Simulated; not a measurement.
# Vibrations at H_i in AlPO4 (P3_121)

Which modes are local to H_i in AlPO4 (P3_121), and how do they shift with mass?

Program: an electronic-structure code. Level of theory: plane-wave PAW DFT, LDA; finite-displacement force constants among the atoms nearest to a defect, the others at rest. Results are calculated unless marked as measured.

## (1) Set-up

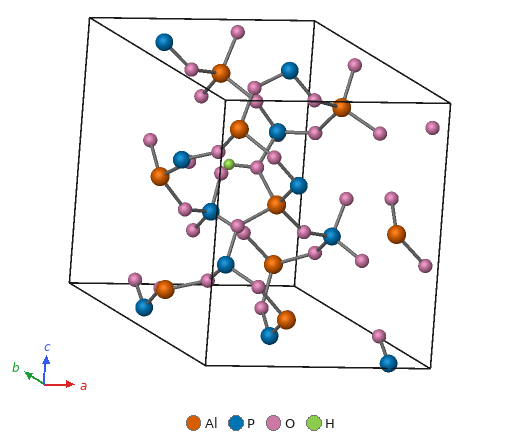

The starting structure, seen slightly off an axis (aluminium orange, phosphorus blue, oxygen pink, hydrogen green). Bonds to atoms that aren't drawn are left out. Some periodic images of atoms are drawn too.

The cell holds 55 atoms: 9 Al, 9 P, 36 O and 1 H. Its edges and angles: a = 8.462 Å, b = 8.462 Å, c = 10.848 Å, α = 90.0°, β = 90.0°, γ = 120.0°. It derives from AlPO4 (space group P3_121). Nearest the centre at fractional (0.492, 0.644, 0.330): O38 at 0.96 Å, Al2 at 1.22 Å, H55 at 1.58 Å, O46 at 2.03 Å, O32 at 2.19 Å, P18 at 2.45 Å, O23 at 2.69 Å, O20 at 2.82 Å. The cell carries charge +1.

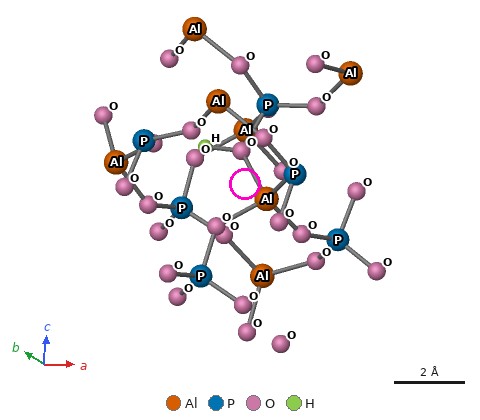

The atoms within 5 Å of the centre. A ring marks the centre wherever it is empty. Bonds to atoms that aren't drawn are left out.

The cell's shortest repeat is 8.5 Å.

## (2) Vibrational modes, charge +1

Displacing only the atoms next to the defect is far cheaper than the whole cell and serves for modes that stay there; each atom costs up to six self-consistent solves.

The 5 atoms nearest to the defect's light atom are displaced in turn, the others stay at rest.

phon.qp1/input.yaml reads:

```yaml
crystal:
  lattice:
    - [7.32825995, 4.23097291, 0.0]
    - [-7.32826, 4.23097283, 0.0]
    - [0.0, 0.0, 10.84763661]
  atoms:
    - { symbol: Al, position: [0.16624709366, 0.84015525552, 0.32750968779] }
    - { symbol: Al, position: [0.47354561092, 0.49232995125, 0.3328874929] }
    - { symbol: Al, position: [0.81529412254, 0.17441889197, 0.32457258486] }
    - { symbol: Al, position: [0.16254432077, 0.30273041431, 0.67299275548] }
    - { symbol: Al, position: [0.48935601708, 0.97945175922, 0.67744298261] }
    - { symbol: Al, position: [0.82367475046, 0.64118994284, 0.65730438058] }
    - { symbol: Al, position: [0.02328271441, 0.51759741198, 0.00074018] }
    - { symbol: Al, position: [0.35994697562, 0.18241514036, -0.00586803434] }
    - { symbol: Al, position: [0.7063126081, 0.85158382836, -0.00103524907] }
    - { symbol: P, position: [0.14737548646, 0.85235280285, 0.83015397832] }
    - { symbol: P, position: [0.50139858559, 0.51638793613, 0.83178868687] }
    - { symbol: P, position: [0.82923061748, 0.1840049296, 0.83544668012] }
    - { symbol: P, position: [0.14897952199, 0.30397540158, 0.16239054324] }
    - { symbol: P, position: [0.49027968827, 0.97755812214, 0.15620496248] }
    - { symbol: P, position: [0.82416316648, 0.64218445756, 0.17124351382] }
    - { symbol: P, position: [0.04734687814, 0.50882754618, 0.49279501263] }
    - { symbol: P, position: [0.36133076325, 0.1696651988, 0.50427851424] }
    - { symbol: P, position: [0.6706960866, 0.83573056025, 0.50298674714] }
    - { symbol: O, position: [0.22889798608, 0.18945184652, 0.11498845327] }
    - { symbol: O, position: [0.56742308602, 0.85784004766, 0.11485449551] }
    - { symbol: O, position: [0.88328337906, 0.51160417168, 0.12091634713] }
    - { symbol: O, position: [0.19546461624, 0.69063645082, 0.43031109176] }
    - { symbol: O, position: [0.47818768176, 0.36209024513, 0.45251366901] }
    - { symbol: O, position: [0.78506397114, 0.01364597268, 0.43757716367] }
    - { symbol: O, position: [0.30686848788, 0.44682599735, 0.78585080227] }
    - { symbol: O, position: [0.63262862677, 0.10990708616, 0.79335206368] }
    - { symbol: O, position: [0.95971178803, 0.78703138474, 0.77297742378] }
    - { symbol: O, position: [0.15794690276, 0.43060078761, 0.54808901839] }
    - { symbol: O, position: [0.4902387008, 0.10616690812, 0.55132013143] }
    - { symbol: O, position: [0.77896892989, 0.74253304502, 0.52925720748] }
    - { symbol: O, position: [0.29567442169, 0.85244826016, 0.20175990147] }
    - { symbol: O, position: [0.62896692603, 0.53236106677, 0.21986713271] }
    - { symbol: O, position: [0.95468629335, 0.17651272304, 0.20723314204] }
    - { symbol: O, position: [0.22152352269, 0.04824792441, 0.87439026247] }
    - { symbol: O, position: [0.58025777547, 0.71231184081, 0.87669909537] }
    - { symbol: O, position: [0.90169963537, 0.3797098602, 0.87779626578] }
    - { symbol: O, position: [0.23912188643, 0.04421125515, 0.4019875355] }
    - { symbol: O, position: [0.50631684774, 0.70144129592, 0.40878057699] }
    - { symbol: O, position: [0.91477894046, 0.38630333775, 0.39449267131] }
    - { symbol: O, position: [0.2716288348, 0.84367738156, 0.73117034222] }
    - { symbol: O, position: [0.61378706891, 0.50461422338, 0.72490447732] }
    - { symbol: O, position: [0.94124062109, 0.17833663032, 0.7263421531] }
    - { symbol: O, position: [0.15551601164, 0.43301872517, 0.06207153037] }
    - { symbol: O, position: [0.49198326939, 0.095058024, 0.04978938136] }
    - { symbol: O, position: [0.83590354765, 0.77124800002, 0.06936080192] }
    - { symbol: O, position: [0.26063726098, 0.4179268739, 0.27343713343] }
    - { symbol: O, position: [0.60090485942, 0.10025401763, 0.26422782623] }
    - { symbol: O, position: [0.94401254843, 0.75040415254, 0.28049599832] }
    - { symbol: O, position: [0.13907969754, 0.73507350883, 0.93940536797] }
    - { symbol: O, position: [0.50209393066, 0.39966095372, 0.93862823113] }
    - { symbol: O, position: [0.83879965346, 0.06977847209, 0.94078720023] }
    - { symbol: O, position: [0.24140366482, 0.16711259796, 0.60989720795] }
    - { symbol: O, position: [0.56985629048, 0.84332645587, 0.61478689216] }
    - { symbol: O, position: [0.94246707877, 0.54660443488, 0.59023503943] }
    - { symbol: H, position: [0.38055187195, 0.70075011243, 0.41972151887] }
  host:
    repeats: [1, 1, 1]
    atoms:
      - { symbol: Al, position: [0.15381909, 0.84618091, 0.33333333] }
      - { symbol: Al, position: [0.48715242, 0.51284758, 0.33333333] }
      # ... 52 more atoms of the perfect host
total_charge: 1
basis:
  ecutwfc: 420
  xc_grid: 2
hamiltonian:
  xc: lda
kpoints:
  mp_grid: { grid: [1, 1, 1] }
scf:
  occupations: { method: fermi_dirac, width: 0.01 }
  max_iter: 80
output: {}
checkpoint:
  read: "../qp1.relax_smeared.run"
  write: "../phon.qp1.run"
  compress: false
  write_wavefunctions: false
  write_every: 100000
phonons:
  supercell: [1, 1, 1]
  displaced_sites: [1, 17, 21, 37, 54]
```

Run with:

```sh
> dft run input.yaml --threads 4 --pin off --max-ram 7536MiB --backend cpu --events-out ev --progress --plain --runs-dir out
```

Numbers of over 12 decimals in the logs are rounded to 6 here.

Output:

```text
[... repeated set-up lines and file paths are left out, and long positions are rounded to six places ...]
Engine: dft, x86_64-unknown-linux-gnu
Pseudopotentials: kind: paw
Pseudopotential: Al, paw, valence charge 3, recommended cutoff 420 eV (normal), Al.paw
Pseudopotential: P, paw, valence charge 5, recommended cutoff 420 eV (normal), P.paw
Pseudopotential: O, paw, valence charge 6, recommended cutoff 420 eV (normal), O.paw
Pseudopotential: H, paw, valence charge 1, recommended cutoff 420 eV (normal), H.paw
Functional definition: SPW92
  exchange = slater_x
  correlation = pw_c
Crystal: 55 atoms, lattice volume = 672.676 Å³
Basis set: ecut = 420 eV, 13135 PW (Γ), exchange–correlation on 120×120×150 points (8 copies of the dense FFT grid, shifted against one another)
Bands: 199, of which v1, the nominal top of the filled ones, is band 144 counted from 1 (143 counted from 0)
Symmetry: 1 space group operations
k-points: 1
Non-local potential: Al, projectors of the file, l = 0: 2, l = 1: 2, l = 2: 1
Non-local potential: P, projectors of the file, l = 0: 2, l = 1: 2, l = 2: 2
Non-local potential: O, projectors of the file, l = 0: 2, l = 1: 2, l = 2: 1
Non-local potential: H, projectors of the file, l = 0: 2, l = 1: 1
PAW form: soft (Blöchl's): semilocal exchange-correlation on the pseudo side does not see the compensation charge
PAW frozen core: Al, regenerated for the run's functional, and the local potential with it (the file was generated under x = pbe(κ = 0.804, μ = 0.219515), c = pbe(β = 0.066725))
PAW frozen core: P, regenerated for the run's functional, and the local potential with it (the file was generated under x = pbe(κ = 0.804, μ = 0.219515), c = pbe(β = 0.066725))
PAW frozen core: O, regenerated for the run's functional, and the local potential with it (the file was generated under x = pbe(κ = 0.804, μ = 0.219515), c = pbe(β = 0.066725))
PAW one-centre angular grid: Al, 110 points (default); XC on 64 Gauss nodes
PAW one-centre angular grid: P, 110 points (default); XC on 64 Gauss nodes
PAW one-centre angular grid: O, 110 points (default); XC on 64 Gauss nodes
PAW one-centre angular grid: H, 110 points (default); XC on 64 Gauss nodes
Initial density: read from a saved state, or passed on in memory by an earlier SCF of this step, an earlier step, the calling program or the single point that the run made first
Initial wavefunctions: those read from a saved state, or passed on in memory by an earlier step or the calling program
Functional: x = slater, c = lda
iter 1 solved again at ethr=7.88e-12 eV; its pass at ethr=3.10e-3 eV (dr2=2.27e-8 eV) is discarded
SCF iter   1: F=—  HF=-31213.916456 eV  |F-HF|=—  |Δ(HF+E_count)|=         —  Δρ=1.67e-6  dr2=2.28e-8  ethr=7.88e-12  ⟨swp⟩=2.0  Hψ=554  notcnv=0
preconditioner: auto → Resta (q_TF=auto, 2.369 Å⁻¹)  ε∞=3.1  [insulator: Δε(μ)=5.564 eV  Ē_g=16.769 eV  σ=0.010 eV  W_gap=1.00  n_scr=158 (ndim 8)  ℏωp=24.3 eV  f_vac=0.097  D(μ)=0.00/eV (n_scr^D=0)  ε∞_Penn≈3.1]
SCF iter   2: F=—  HF=-31213.916456 eV  |F-HF|=—  |Δ(HF+E_count)|=   1.67e-9  Δρ=8.40e-7  dr2=8.19e-9  ethr=7.88e-12  ⟨swp⟩=2.0  Hψ=323  notcnv=0
SCF iter   3: F=—  HF=-31213.916456 eV  |F-HF|=—  |Δ(HF+E_count)|=  1.89e-10  Δρ=5.69e-7  dr2=2.29e-9  ethr=2.84e-12  ⟨swp⟩=3.0  Hψ=330  notcnv=0
SCF iter   4: F=-31213.916456 eV  HF=-31213.916456 eV  |F-HF|=1.46e-11  |Δ(HF+E_count)|=  3.02e-10  Δρ=9.05e-8  dr2=4.82e-11  ethr=1.00e-12  ⟨swp⟩=6.0  Hψ=879  notcnv=0
SCF 1 converged in 4 iterations: F = -31213.916456 eV  dr2 = 4.82e-11
[...]
eigensolver tolerance schedule calibrated: the retry pair's looser diagonalisation under-reported the residual by θ = 0.65 (0.11/decade); [...]
[...]
SCF 2 converged in 9 iterations: F = -31213.916404 eV  dr2 = 1.03e-12
[...]
SCF 3 converged in 4 iterations: F = -31213.916403 eV  dr2 = 3.38e-12
[...]
SCF 8 converged in 9 iterations: F = -31213.916412 eV  dr2 = 1.11e-12
[...]
SCF 9 converged in 4 iterations: F = -31213.916413 eV  dr2 = 3.47e-12
[...]
SCF 10 converged in 9 iterations: F = -31213.916430 eV  dr2 = 6.05e-13
[...]
SCF 11 converged in 4 iterations: F = -31213.916433 eV  dr2 = 2.90e-12
[...]
SCF 12 converged in 8 iterations: F = -31213.916439 eV  dr2 = 4.16e-12
[...]
SCF 13 converged in 4 iterations: F = -31213.916444 eV  dr2 = 3.31e-12
[...]
SCF 14 converged in 9 iterations: F = -31213.916372 eV  dr2 = 2.01e-12
[...]
eigensolver tolerance schedule calibrated: the retry pair's looser diagonalisation under-reported the residual by θ = 0.64 (0.11/decade); [...]
[...]
SCF 27 converged in 5 iterations: F = -31213.916219 eV  dr2 = 1.82e-12
[...]
SCF 28 converged in 9 iterations: F = -31213.916268 eV  dr2 = 4.51e-12
[...]
SCF 29 converged in 5 iterations: F = -31213.916276 eV  dr2 = 3.23e-12
[...]
SCF 30 converged in 9 iterations: F = -31213.916256 eV  dr2 = 4.43e-12
[...]
SCF 31 converged in 5 iterations: F = -31213.916254 eV  dr2 = 3.60e-12
SCF converged after 4 iterations
Free energy (F): -31213.916456 eV
Harris-Foulkes:  -31213.916456 eV  (|F-HF|=1.46e-11)
Internal energy: -31213.916456 eV  (E = F + TS)
E sigma→0 (E₀):  -31213.916456 eV
Fermi energy:    5.147479 eV
--- Per-component energies (eV) ---
  E_band       = -1349.650862
  E_kinetic    = 7332.641537
  E_local      = -18196.772104  (includes V_loc(G=0)·N_el)
  E_nonlocal   = 2188.610261
  E_hartree    = 6503.027424
  E_xc         = -3538.818867
  E_vxc        = -4199.795099  (∫ρ·V_xc dr)
  E_paw        = -14186.112500  (= ΣΔE_a)
  E_vpaw       = -1480.482463  (= ΣTr[D̂ρ^β])
  E_aug_tail   = 0.092184  (compensation charges beyond the density's cutoff)
  E_ewald      = -11321.631176
  E_core_change = 5.046786  (= ΣΔE_core)
  E_smearing   = -0.000000  (= −TS)
  E_closure    = -0.000000  (closes the sum)
  E_deformation_potential = 11.940015  (in the stress; not in F)
  Σ components = -31213.916456   (vs F -31213.916456, Δ=0.00e0)
--- Forces (eV/Å), atoms counted from 1 ---
  atom   1  Al    -0.00155849    -0.00003100    -0.00066631
  atom   2  Al     0.00113740    -0.00057647    -0.00084746
  [... 15 atoms left out ...]
  atom  18  P     -0.00185492    -0.00143006     0.00064429
  [... 1 atom left out ...]
  atom  20  O     -0.00013917    -0.00000775     0.00032099
  [... 1 atom left out ...]
  atom  22  O      0.00012274     0.00001808     0.00079231
  atom  23  O     -0.00072419     0.00036978    -0.00085542
  [... 6 atoms left out ...]
  atom  30  O      0.00297795     0.00049763     0.00075352
  [... 1 atom left out ...]
  atom  32  O     -0.00074451     0.00000262     0.00043695
  [... 5 atoms left out ...]
  atom  38  O      0.00016469     0.00191456     0.00123563
  [... 7 atoms left out ...]
  atom  46  O     -0.00090522    -0.00034507     0.00144419
  [... 8 atoms left out ...]
  atom  55  H      0.00001983    -0.00047581    -0.00087167
  max |Σ_I F_I| component: 1.33e-6 eV/Å
--- Band table (eV) ---
  k-point 0: bands = ["-18.6617", "-17.9511", "-17.7229", "-17.6341", [... 191 left out ...] "13.5972", "13.6089", "13.7045", "13.7866"]
--- Phonons: 30 displaced members + reference (amplitude 0.0025 Å, Σ member SCF iterations 198) ---
  symmetry images taken by strict's conditions (phonons.symmetry_images: auto; settled by no image being taken that strict refuses)
  force constants formed among 5 of 55 sites (Al 1, P 17, O 21, O 37, H 54); the other 50 at rest. The modes move the named sites alone.
  the frequencies, the zero-point energy and the sums are of the block with the acoustic sum rule laid on its rows. Row sums over every site: 1.7e-4 eV/Å² at the most
  transpose residual: 4.6e-4 eV/Å²
  largest component of a force at the reference: 1.9e-3 eV/Å on a named site, 3.0e-3 eV/Å on a site at rest
  frequencies among the named sites at Γ of the cell (cm⁻¹): 306.51 315.56 336.89 398.27 463.84 568.10 579.27 632.11 811.97 825.10 834.51 850.88 1028.01 1328.45 2193.36
  unstable modes among the named sites: 0
  frequencies as built, with no sum rule (cm⁻¹): 306.51 315.56 336.89 398.27 463.84 568.10 579.27 632.11 811.97 825.10 834.51 850.88 1028.00 1328.44 2193.36
  zero-point energy: 0.711224 eV/cell   skipped modes (ω ≤ 0): 0
  not written: the harmonic force-constant file, the file of eigenvectors (these modes' are written with the force constants), the density of states and the dispersion, which are of every site
```

It took 69 s on 4 threads of Intel Xeon Platinum 8259CL at 2.50GHz (Skylake/Cascade Lake), shared host; peak memory 0.8 GiB; 4.1 min of CPU time.

Frequencies (cm⁻¹): 307, 316, 337, 398, 464, 568, 579, 632, 812, 825, 835, 851, 1028, 1328, 2193.

The highest modes, neighbours within 0.3 cm⁻¹ together, with the atoms that hold the largest share of the mass-weighted motion:

```
mode (cm⁻¹)  modes  mostly on  share
       2193      1        H55   0.92
       1328      1        H55   0.92
       1028      1        H55   0.82
        851      1  2 O atoms   0.59
        835      1        P18   0.97
        825      1        O22   0.44
        812      1        P18   0.58
        632      1        O38   0.42
        579      1        Al2   0.97
        568      1        Al2   0.90
        464      1        O22   0.89
        398      1        P18   0.50
```

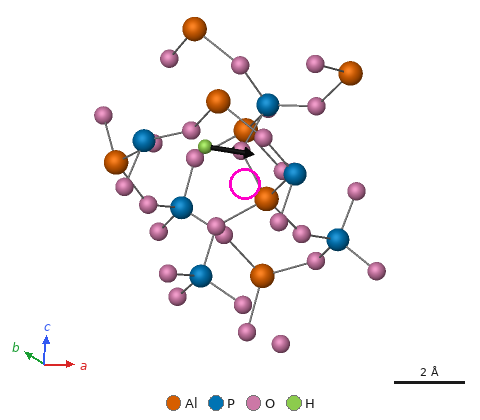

Displacements in the mode at 2193 cm⁻¹; arrows are exaggerated. A ring marks the centre wherever it is empty. Bonds to atoms that aren't drawn are left out.

The same force constants with one atom's mass changed (harmonic; one of equivalent atoms and modes; a selection: the three modes with most weight on each atom were tried, and rows pass where the shift fits the atom's share). 0.113 u is the muon, whose zero-point motion makes the harmonic value poor.

```csv
atom,mass (u),new mass (u),mode (cm⁻¹),with the new mass (cm⁻¹),old over new
H55,1.008,0.113,2193,6308,0.348
H55,1.008,2.014,2193,1616,1.357
H55,1.008,2.014,1328,996,1.333
H55,1.008,3.016,2193,1376,1.594
O38,15.999,17.999,632,617,1.024
O22,15.999,17.999,464,441,1.053
O22,15.999,17.999,337,324,1.040
O38,15.999,17.999,316,308,1.026
```

## (3) Results

```json
{
  "atoms displaced": "5",
  "highest modes": "2193, 1328, 1028, 851 cm⁻¹",
  "highest mode lies on": "H55, share 0.92"
}
```

In words: The highest mode among the displaced atoms lies at 2193 cm⁻¹, with a share of 0.92 on H55. More than 3 % above the host's highest zone-centre mode (1238 cm⁻¹, from a linear-response run of the host's unit cell, which may be at another functional or a lower cutoff, so it is good to some per cent) lie 2193 cm⁻¹ (H55), 1328 cm⁻¹ (H55). A mode above the host's spectrum can't spread into the crystal, and holding atoms can only lower the highest mode, so that one is local unless the host has higher modes off the zone centre. In the relaxed cell the nearest neighbours of H55 are O38 at 1.07 Å, O22 at 1.53 Å and P18 at 2.31 Å. Deuterium moves the 2193 cm⁻¹ mode to 1616 cm⁻¹, a ratio of 1.357 against √2 = 1.414 for a hydrogen on a fixed wall. These values are harmonic: anharmonicity lowers a free stretch of hydrogen by some per cent, and for hydrogen in a short hydrogen bond or a bridge it is much larger. Limits: harmonic modes at zero temperature, the far atoms held, one cell of 55 atoms sampled at the zone centre, and LDA's own bond lengths, which move frequencies by a few per cent.

[Logs are printed without paths, hosts, clocks, repeated set-up lines and the standing remarks that a program may print on its own settings, such as how far it seeks lower states.]

[Hosts, paths, dates, database ids (printed as entryN), source tags and the programs' standing remarks are cut or masked in the printed files.]

[For some hosts the program warned that the k-mesh of the response run may be too coarse for force constants and the static dielectric constant; such warnings are not shown here.]
